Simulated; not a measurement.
Atomic calculation, with input and output: Th²⁺

System: the thorium ion Th²⁺ in the configuration [Rn] 5f1 6d1 (high spin).
Method: scalar-relativistic Kohn-Sham, LDA (Slater exchange, Perdew-Wang correlation), spin-polarised, spherical densities, point nucleus (the in-house radial solver).

### Input
```
Z 90
configuration [Rn] 5f1 6d1
relativity scalar-relativistic
functional lda,pw
spin polarised
nucleus point
c 137.035999084
```

Energies in input and log are in hartree, lengths in bohr.

Hardware: 1 CPU thread, shared host.

### Log
```
1s      1   1.0000       -4042.06880803
2s      1   1.0000        -749.83613696
2p      1   3.0000        -627.48500035
3s      1   1.0000        -188.14606760
3p      1   3.0000        -154.00719522
3d      1   5.0000        -123.42399823
4s      1   1.0000         -47.50310922
4p      1   3.0000         -36.34511204
4d      1   5.0000         -24.79700892
4f      1   7.0000         -12.42308418
5s      1   1.0000         -10.72617654
5p      1   3.0000          -7.32008108
5d      1   5.0000          -3.67146573
5f      1   1.0000          -0.52366847
6s      1   1.0000          -2.07975214
6p      1   3.0000          -1.26820484
6d      1   1.0000          -0.52523037
1s      2   1.0000       -4042.06888217
2s      2   1.0000        -749.83553124
2p      2   3.0000        -627.48448991
3s      2   1.0000        -188.14343478
3p      2   3.0000        -154.00449033
3d      2   5.0000        -123.42166812
4s      2   1.0000         -47.50080278
4p      2   3.0000         -36.34296485
4d      2   5.0000         -24.79465167
4f      2   7.0000         -12.41992925
5s      2   1.0000         -10.71584764
5p      2   3.0000          -7.30686197
5d      2   5.0000          -3.65446349
5f      2   0.0000          -0.49798065
6s      2   1.0000          -2.05362330
6p      2   3.0000          -1.23942233
6d      2   0.0000          -0.49563814
Etot -26433.58509983677
Ekin 30839.800864015873
Encl -66678.38134561552
Eh 9845.093820271872
Exc -440.0984385089964
err 6.814482396867533e-09
it 15
```

### Orbitals

| orbital | occupation | energy (eV) | ⟨r⟩ (bohr) | outer maximum (bohr) |
| --- | --- | --- | --- | --- |
| 1s down | 1 | −109990.3 | 0.01409 | 0.00844 |
| 1s up | 1 | −109990.3 | 0.01409 | 0.00844 |
| 2s up | 1 | −20404.1 | 0.05921 | 0.0499 |
| 2s down | 1 | −20404.1 | 0.05921 | 0.0499 |
| 2p up | 3 | −17074.7 | 0.05488 | 0.0424 |
| 2p down | 3 | −17074.7 | 0.05488 | 0.0424 |
| 3s up | 1 | −5119.7 | 0.1528 | 0.141 |
| 3s down | 1 | −5119.6 | 0.1528 | 0.141 |
| 3p up | 3 | −4190.7 | 0.1566 | 0.143 |
| 3p down | 3 | −4190.7 | 0.1566 | 0.143 |
| 3d up | 5 | −3358.5 | 0.1422 | 0.117 |
| 3d down | 5 | −3358.5 | 0.1422 | 0.117 |
| 4s up | 1 | −1292.6 | 0.3318 | 0.315 |
| 4s down | 1 | −1292.6 | 0.3318 | 0.315 |
| 4p up | 3 | −989.001 | 0.3567 | 0.336 |
| 4p down | 3 | −988.942 | 0.3567 | 0.336 |
| 4d up | 5 | −674.761 | 0.3709 | 0.339 |
| 4d down | 5 | −674.697 | 0.3709 | 0.339 |
| 4f up | 7 | −338.049 | 0.3703 | 0.296 |
| 4f down | 7 | −337.963 | 0.3703 | 0.296 |
| 5s up | 1 | −291.874 | 0.6972 | 0.659 |
| 5s down | 1 | −291.593 | 0.6969 | 0.659 |
| 5p up | 3 | −199.190 | 0.7858 | 0.733 |
| 5p down | 3 | −198.830 | 0.7854 | 0.732 |
| 5d up | 5 | −99.906 | 0.9331 | 0.836 |
| 5d down | 5 | −99.443 | 0.9321 | 0.835 |
| 6s up | 1 | −56.593 | 1.548 | 1.42 |
| 6s down | 1 | −55.882 | 1.545 | 1.42 |
| 6p up | 3 | −34.510 | 1.898 | 1.69 |
| 6p down | 3 | −33.726 | 1.895 | 1.69 |
| 6d up | 1 | −14.292 | 2.847 | 2.42 |
| 5f up | 1 | −14.250 | 1.653 | 1.17 |
| 5f down | 0 | −13.551 | 1.646 | 1.17 |
| 6d down | 0 | −13.487 | 2.873 | 2.41 |

### Slater integrals of the outer shells (hartree)

| integral | value |
| --- | --- |
| F0(5f,5f) | 0.5554 |
| F2(5f,5f) | 0.2681 |
| F4(5f,5f) | 0.1716 |
| F6(5f,5f) | 0.1247 |
| F0(5f,6d) | 0.3763 |
| F2(5f,6d) | 0.1433 |
| F4(5f,6d) | 0.0819 |
| G1(5f,6d) | 0.1085 |
| G3(5f,6d) | 0.0764 |
| G5(5f,6d) | 0.0563 |
| F0(5f,6p) | 0.5020 |
| F2(5f,6p) | 0.2390 |
| G2(5f,6p) | 0.1848 |
| G4(5f,6p) | 0.1318 |
| F0(5f,6s) | 0.5650 |
| G3(5f,6s) | 0.1950 |
| F0(6d,6d) | 0.3169 |
| F2(6d,6d) | 0.1702 |
| F4(6d,6d) | 0.1140 |
| F0(6d,6p) | 0.3683 |

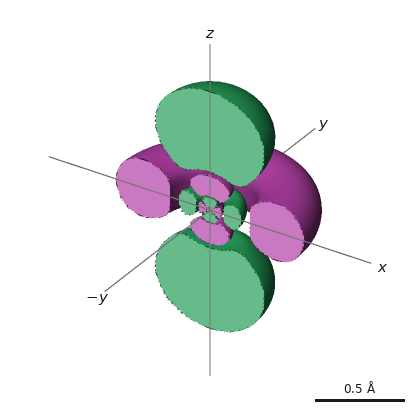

*One occupied orbital of down spin is shown. The surface of constant |ψ| that holds about 80 % of the electron is drawn, green where ψ is positive and pink where it is negative, with the half in front of the xz plane cut away and the cut face painted. The radial function comes from the spherical calculation and is multiplied by a real spherical harmonic; the overall sign is chosen so that the largest lobe of P(r) is positive; at the scalar-relativistic level it is the large component.*

It is 5d(z²) of down spin. It has two nodal cones about z and 2 radial nodes, at r = 0.161 and 0.443 bohr. The outermost maximum of P² lies at 0.835 bohr, ⟨r⟩ = 0.932 bohr, 90 % of the charge lies within 1.36 bohr, and the eigenvalue is −99.4 eV, with 5 electrons in the shell for this spin.

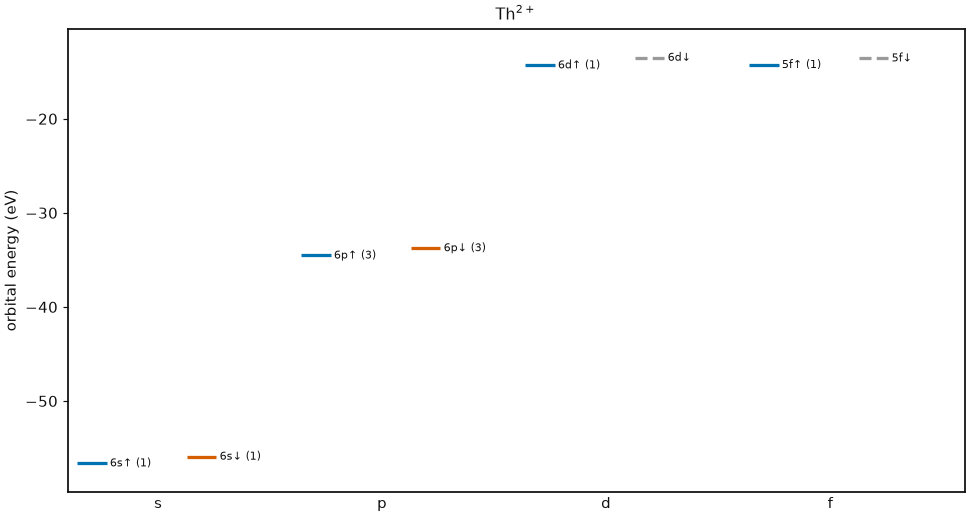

*The outer levels are drawn by angular momentum (occupations in brackets, up spins at the left of each column and down spins at the right, empty levels dashed).*

The highest occupied level is 5f up at −14.2 eV. The highest 4 occupied levels, from the top down, are 5f up (−14.2 eV), 6d up (−14.3 eV), 6p down (−33.7 eV), 6p up (−34.5 eV). The lowest empty level drawn is 5f down at −13.6 eV. The largest exchange splitting (down less up) among the shells drawn in both spins is that of 6d, 0.805 eV.

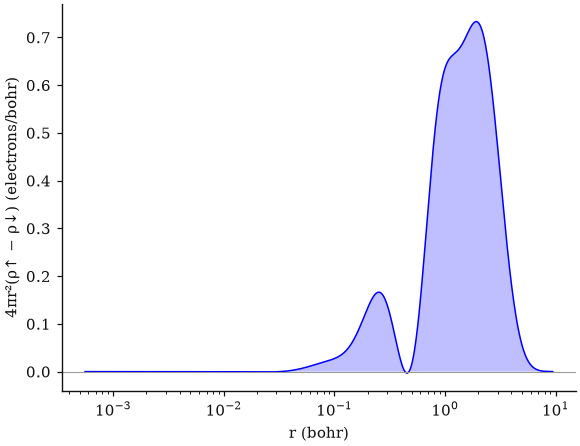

*The radial spin density.*

The curve integrates to 2 unpaired electrons, held by 5f (+1) and 6d (+1). Its largest value, 0.733 electrons/bohr, lies near r = 1.9 bohr. Regions of the opposite sign are negligible.

### Results in brief

```tsv
quantity	value
outcome	converged
total energy	−26433.5851 hartree
kinetic energy	30839.8009 hartree
electron–nucleus energy	−66678.3813 hartree
Hartree energy	9845.0938 hartree
exchange–correlation energy	−440.098439 hartree
radius at density 0.001 e/bohr³	4.13 bohr
SCF iterations	15
```

Cost: the run behind this took 0.4 s of wall time on one thread (processor not recorded).
